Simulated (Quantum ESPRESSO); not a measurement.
# Atoms in TaN

TaN, hexagonal, space group P6̄2m (No. 189), a = 5.189 Å and c = 2.897 Å. Cell and atoms were relaxed with vdW-DF in Quantum ESPRESSO.

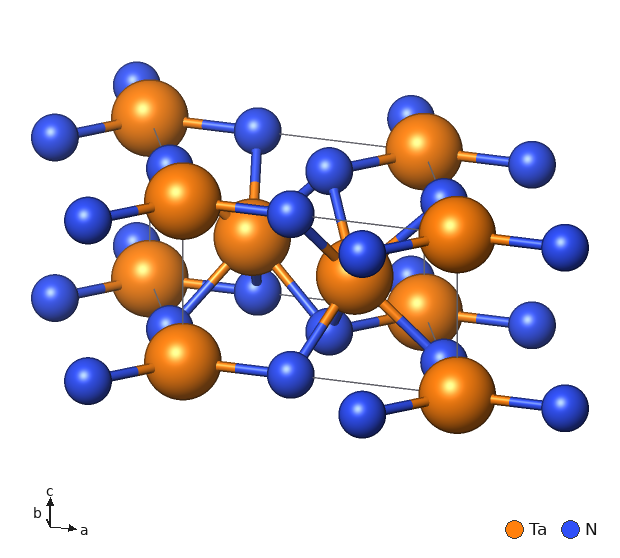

Atoms beyond the cell are drawn where they complete the neighbours of those inside.

Of the 3 Ta atoms in the cell, 2 have six N neighbours, 2.16 Å away, at the corners of a trigonal prism. The other 1 has three N neighbours, 2.04 Å away, in a flat triangle. Each N is bound to five Ta. The bonds link all atoms into one three-dimensional net.

With 3 formula units in a cell of 67.6 Å³ the density is 14.37 g/cm³.

The run (Quantum ESPRESSO's pw.x, cell relaxation, vdW-DF-cx, TaN, 6 atoms, k-mesh 6×6×8, cutoff 612.3 eV) took 2.2 min on 4 MPI ranks of Arm Neoverse V1, shared host.

[This study's Quantum ESPRESSO runs used version 7.5.]
